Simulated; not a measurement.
**CHB (triplet): B2PLYP, RPA-PBE over vertical spin and charge gaps, cc-pVTZ**

How well do these functionals follow the top wave-function level for CHB (triplet) over vertical spin and charge gaps?

Method: cc-pVTZ, all electrons in the functionals, frozen cores in the correlation of double hybrids and RPA; program: unnamed code, Gaussian basis.

To be run: B2PLYP, RPA-PBE, at charge 0, triplet; charge 0, singlet; charge 0, quintet; charge 1, doublet; charge 1, quartet.

10 further runs of the same task are left out: 6 for a known fault of the program, 4 set aside as unsound or not needed.

## 1. What is computed

The geometry is a PBE0/def2-TZVP stationary point (not a proven minimum).

3 atoms, charge 0, spin multiplicity 3.

Atoms are counted from 1 here; the program's logs count them from 0.

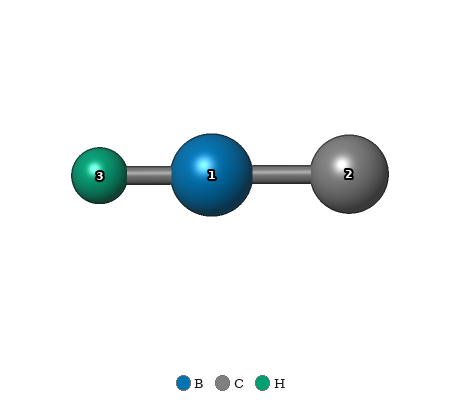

The geometry (boron blue, carbon grey, hydrogen teal); atoms are numbered from 1 in the order of the file.

No dispersion term is added.

The geometry shown and the zero of energy belong to the point charge 0, triplet. The yardstick, UCCSDT(Q), and other wave-function levels (R restricted, U unrestricted, valence and pair active spaces) come from earlier runs.

## 2. B2PLYP, charge 0, triplet

The input, in.yaml:

```yaml
crystal:
  periodic: [false, false, false]
  atoms:
    - {symbol: B, position_ang: [0.000000, 0.000000, 0.090069]}
    - {symbol: C, position_ang: [0.000000, 0.000000, -1.358850]}
    - {symbol: H, position_ang: [0.000000, 0.000000, 1.268781]}
basis:
  gaussian: {orbitals: cc-pVTZ}
magnetization: {spin_polarized: true, initial_magnetization: 2}
hamiltonian: {xc: {name: B2PLYP}}
correlation: {electrons: outside_noble_gas}
```

On the command line:

```
$ dft run in.yaml --threads 1 --pin off --events-out ev --progress --plain --max-ram 2816MiB --backend cpu
```

What it wrote:

```text
Functional definition: B2PLYP
  name "B2PLYP"
  cite "Grimme, J. Chem. Phys. 124, 034108 (2006) doi:10.1063/1.2148954"
  cite "Becke, Phys. Rev. A 38, 3098 (1988) doi:10.1103/PhysRevA.38.3098"
  cite "Lee, Yang & Parr, Phys. Rev. B 37, 785 (1988) doi:10.1103/PhysRevB.37.785"
  parameter a = 0.53
  parameter c = 0.27
  exchange = (1 - a)*b88_x + a*exact_x
  correlation = (1 - c)*lyp_c + c*(mp2_os + mp2_ss)
428 factors; integrals over basis functions are off by at most 1.4e-3 eV
mean field evaluation 1: about -1719.3768 eV, gradient 1.3e1 eV
mean field evaluation 2: about -1719.3764 eV, gradient 1.3e1 eV
mean field evaluation 4: about -1720.3686 eV, gradient 1.3e0 eV
mean field evaluation 8: about -1720.3875 eV, gradient 4.2e-2 eV
mean field evaluation 16: about -1720.3875 eV, gradient 8.5e-6 eV
mean field -1720.38748081 eV, -63.2230737994 hartree, gradient 8.5e-6 eV, S^2 2.005960; 2 other end points of the search recorded, 0 dependent functions left out
2 core orbitals not correlated: weight in the atoms' cores, before any rotation towards them, 1.000 or more for the frozen orbitals, at most 0.000 for the correlated occupied ones
reference -1720.38759543 eV, -63.2230780114 hartree; 5, 3 occupied and 67, 69 virtual orbitals, 428 factors
second order -6.13121585 eV of doubles, -0.00000000 eV of singles
Total energy: -1722.04302371 eV, -63.2839138786 hartree
```

It took 1.1 s on 1 thread of AMD EPYC 7R13, shared host.

From the report: ⟨S²⟩ of the determinant 2.006 (pure triplet: 2.00).

## 3. B2PLYP, charge 0, singlet

in.yaml: that of step 2 with these lines changed.

```diff
@@ -8,3 +8,3 @@
   gaussian: {orbitals: cc-pVTZ}
-magnetization: {spin_polarized: true, initial_magnetization: 2}
+magnetization: {spin_polarized: true, initial_magnetization: 0}
 hamiltonian: {xc: {name: B2PLYP}}
```

Launched as before.

What it wrote:

```text
Functional definition: B2PLYP
  name "B2PLYP"
  cite "Grimme, J. Chem. Phys. 124, 034108 (2006) doi:10.1063/1.2148954"
  cite "Becke, Phys. Rev. A 38, 3098 (1988) doi:10.1103/PhysRevA.38.3098"
  cite "Lee, Yang & Parr, Phys. Rev. B 37, 785 (1988) doi:10.1103/PhysRevB.37.785"
  parameter a = 0.53
  parameter c = 0.27
  exchange = (1 - a)*b88_x + a*exact_x
  correlation = (1 - c)*lyp_c + c*(mp2_os + mp2_ss)
428 factors; integrals over basis functions are off by at most 1.4e-3 eV
mean field evaluation 1: about -1718.2764 eV, gradient 1.2e1 eV
mean field evaluation 2: about -1718.2737 eV, gradient 1.2e1 eV
mean field evaluation 4: about -1719.1618 eV, gradient 1.2e0 eV
mean field evaluation 8: about -1719.1767 eV, gradient 2.2e-2 eV
mean field evaluation 16: about -1719.3355 eV, gradient 1.0e0 eV
mean field evaluation 32: about -1718.2824 eV, gradient 1.0e1 eV
mean field evaluation 64: about -1719.4574 eV, gradient 5.1e0 eV
mean field -1720.11212507 eV, -63.2129546625 hartree, gradient 1.8e-6 eV, S^2 1.005918; 7 other end points of the search recorded, 0 dependent functions left out
2 core orbitals not correlated: weight in the atoms' cores, before any rotation towards them, 1.000 or more for the frozen orbitals, at most 0.000 for the correlated occupied ones
reference -1720.11223960 eV, -63.2129588715 hartree; 4, 4 occupied and 68, 68 virtual orbitals, 428 factors
second order -6.17253427 eV of doubles, -0.00000000 eV of singles
Total energy: -1721.77882386 eV, -63.2742047132 hartree
```

Wall time 2.7 s (1 thread of AMD EPYC 7R13, shared host).

From the report: ⟨S²⟩ of the determinant 1.006 (pure singlet: 0.00). The determinant is far from a pure spin state, so its energy mixes those of several spin states (harmless only where they are near-degenerate, as at dissociation).

From charge 0, triplet: +25.5 kJ/mol.

## 4. B2PLYP, charge 0, quintet

in.yaml: that of step 3 with these lines changed.

```diff
@@ -8,3 +8,3 @@
   gaussian: {orbitals: cc-pVTZ}
-magnetization: {spin_polarized: true, initial_magnetization: 0}
+magnetization: {spin_polarized: true, initial_magnetization: 4}
 hamiltonian: {xc: {name: B2PLYP}}
```

Launched as before.

What it wrote:

```text
Functional definition: B2PLYP
  name "B2PLYP"
  cite "Grimme, J. Chem. Phys. 124, 034108 (2006) doi:10.1063/1.2148954"
  cite "Becke, Phys. Rev. A 38, 3098 (1988) doi:10.1103/PhysRevA.38.3098"
  cite "Lee, Yang & Parr, Phys. Rev. B 37, 785 (1988) doi:10.1103/PhysRevB.37.785"
  parameter a = 0.53
  parameter c = 0.27
  exchange = (1 - a)*b88_x + a*exact_x
  correlation = (1 - c)*lyp_c + c*(mp2_os + mp2_ss)
428 factors; integrals over basis functions are off by at most 1.4e-3 eV
mean field evaluation 1: about -1716.0827 eV, gradient 9.3e0 eV
mean field evaluation 2: about -1716.0840 eV, gradient 9.4e0 eV
mean field evaluation 4: about -1716.7665 eV, gradient 1.4e0 eV
mean field evaluation 8: about -1716.7961 eV, gradient 4.1e-2 eV
mean field evaluation 16: about -1716.7961 eV, gradient 2.4e-5 eV
mean field -1716.79612840 eV, -63.0910940326 hartree, gradient 4.3e-6 eV, S^2 6.007697; 0 other end points of the search recorded, 0 dependent functions left out
2 core orbitals not correlated: weight in the atoms' cores, before any rotation towards them, 1.000 or more for the frozen orbitals, at most 0.000 for the correlated occupied ones
reference -1716.79626063 eV, -63.0910988919 hartree; 6, 2 occupied and 66, 70 virtual orbitals, 428 factors
second order -4.73691781 eV of doubles, -0.00000000 eV of singles
Total energy: -1718.07522844 eV, -63.1381000920 hartree
```

It took 0.82 s on 1 thread of AMD EPYC 7R13, shared host.

From the report: ⟨S²⟩ of the determinant 6.008 (pure quintet: 6.00).

From charge 0, triplet: +382.8 kJ/mol.

## 5. B2PLYP, charge 1, doublet

in.yaml: that of step 4 with these lines changed.

```diff
@@ -8,3 +8,4 @@
   gaussian: {orbitals: cc-pVTZ}
-magnetization: {spin_polarized: true, initial_magnetization: 4}
+total_charge: 1
+magnetization: {spin_polarized: true, initial_magnetization: 1}
 hamiltonian: {xc: {name: B2PLYP}}
```

The command is unchanged.

What it wrote:

```text
Functional definition: B2PLYP
  name "B2PLYP"
  cite "Grimme, J. Chem. Phys. 124, 034108 (2006) doi:10.1063/1.2148954"
  cite "Becke, Phys. Rev. A 38, 3098 (1988) doi:10.1103/PhysRevA.38.3098"
  cite "Lee, Yang & Parr, Phys. Rev. B 37, 785 (1988) doi:10.1103/PhysRevB.37.785"
  parameter a = 0.53
  parameter c = 0.27
  exchange = (1 - a)*b88_x + a*exact_x
  correlation = (1 - c)*lyp_c + c*(mp2_os + mp2_ss)
428 factors; integrals over basis functions are off by at most 1.4e-3 eV
mean field evaluation 1: about -1708.9247 eV, gradient 1.2e1 eV
mean field evaluation 2: about -1708.9215 eV, gradient 1.2e1 eV
mean field evaluation 4: about -1709.7033 eV, gradient 8.4e-1 eV
mean field evaluation 8: about -1709.7084 eV, gradient 2.1e-2 eV
mean field evaluation 16: about -1709.7084 eV, gradient 5.1e-6 eV
mean field evaluation 32: about -1709.7032 eV, gradient 5.6e-1 eV
mean field evaluation 64: about -1710.1088 eV, gradient 3.3e-3 eV
mean field -1710.34668821 eV, -62.8540814772 hartree, gradient 4.3e-6 eV, S^2 1.578501; 8 other end points of the search recorded, 0 dependent functions left out
2 core orbitals not correlated: weight in the atoms' cores, before any rotation towards them, 1.000 or more for the frozen orbitals, at most 0.000 for the correlated occupied ones
reference -1710.34680005 eV, -62.8540855871 hartree; 4, 3 occupied and 68, 69 virtual orbitals, 428 factors
second order -4.51657987 eV of doubles, -0.00000000 eV of singles
Total energy: -1711.56627662 eV, -62.8989005243 hartree
```

Run time: 3.4 s. Hardware: 1 thread of AMD EPYC 7R13, shared host.

From the report: ⟨S²⟩ of the determinant 1.579 (pure doublet: 0.75). The determinant is far from a pure spin state, so its energy mixes those of several spin states (harmless only where they are near-degenerate, as at dissociation).

From charge 0, triplet: +1010.9 kJ/mol.

## 6. B2PLYP, charge 1, quartet

in.yaml: that of step 5 with these lines changed.

```diff
@@ -9,3 +9,3 @@
 total_charge: 1
-magnetization: {spin_polarized: true, initial_magnetization: 1}
+magnetization: {spin_polarized: true, initial_magnetization: 3}
 hamiltonian: {xc: {name: B2PLYP}}
```

The command is unchanged.

What it wrote:

```text
Functional definition: B2PLYP
  name "B2PLYP"
  cite "Grimme, J. Chem. Phys. 124, 034108 (2006) doi:10.1063/1.2148954"
  cite "Becke, Phys. Rev. A 38, 3098 (1988) doi:10.1103/PhysRevA.38.3098"
  cite "Lee, Yang & Parr, Phys. Rev. B 37, 785 (1988) doi:10.1103/PhysRevB.37.785"
  parameter a = 0.53
  parameter c = 0.27
  exchange = (1 - a)*b88_x + a*exact_x
  correlation = (1 - c)*lyp_c + c*(mp2_os + mp2_ss)
428 factors; integrals over basis functions are off by at most 1.4e-3 eV
mean field evaluation 1: about -1710.1156 eV, gradient 1.2e1 eV
mean field evaluation 2: about -1710.1154 eV, gradient 1.2e1 eV
mean field evaluation 4: about -1711.0345 eV, gradient 1.5e0 eV
mean field evaluation 8: about -1711.0639 eV, gradient 3.1e-2 eV
mean field evaluation 16: about -1711.0639 eV, gradient 1.0e-5 eV
mean field -1711.06389767 eV, -62.8804384386 hartree, gradient 1.2e-6 eV, S^2 3.751326; 0 other end points of the search recorded, 0 dependent functions left out
2 core orbitals not correlated: weight in the atoms' cores, before any rotation towards them, 1.000 or more for the frozen orbitals, at most 0.000 for the correlated occupied ones
reference -1711.06400997 eV, -62.8804425656 hartree; 5, 2 occupied and 67, 70 virtual orbitals, 428 factors
second order -4.42796859 eV of doubles, -0.00000000 eV of singles
Total energy: -1712.25956149 eV, -62.9243782736 hartree
```

Run time: 0.82 s. Hardware: 1 thread of AMD EPYC 7R13, shared host.

From the report: ⟨S²⟩ of the determinant 3.751 (pure quartet: 3.75).

From charge 0, triplet: +944.0 kJ/mol.

(Continued in part 2 of 2.)
